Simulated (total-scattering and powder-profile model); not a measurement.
# Distances between atoms in Na₃PS₄: the function G(r)

Alpha-Na₃PS₄ (space group P4̄2₁c, No. 114), with a = 6.959 Å and c = 7.083 Å. Total scattering of X-rays by this structure would give the G(r) below, computed and cut at Q = 25 Å⁻¹.

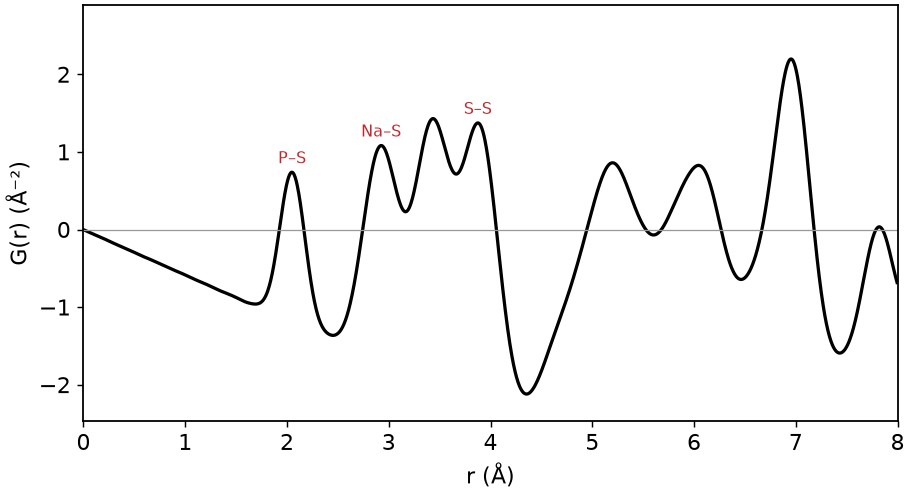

The first peak, at 2.05 Å, comes from P–S pairs: in the structure P has four S neighbours at 2.05 Å. Next come Na–S pairs at 2.81 to 3.06 Å. Below the first distance there are no pairs, so G(r) falls along −4πρ₀r, here with ρ₀ = 0.047 atoms/Å³. With X-rays a pair counts by the product of its electrons: S–S weighs 2.1 times as much as Na–Na.

| pair | distance (Å) | neighbours per first atom |
| --- | --- | --- |
| P–S | 2.05 | 4 |
| Na–S | 2.81 to 3.06 | 5.3 |
| S–S | 3.35 | 3 |
| Na–S | 3.46 | 1.3 |
| Na–Na | 3.52 | 4 |
| Na–P | 3.52 | 2 |
| S–S | 3.78 to 3.91 | 6 |
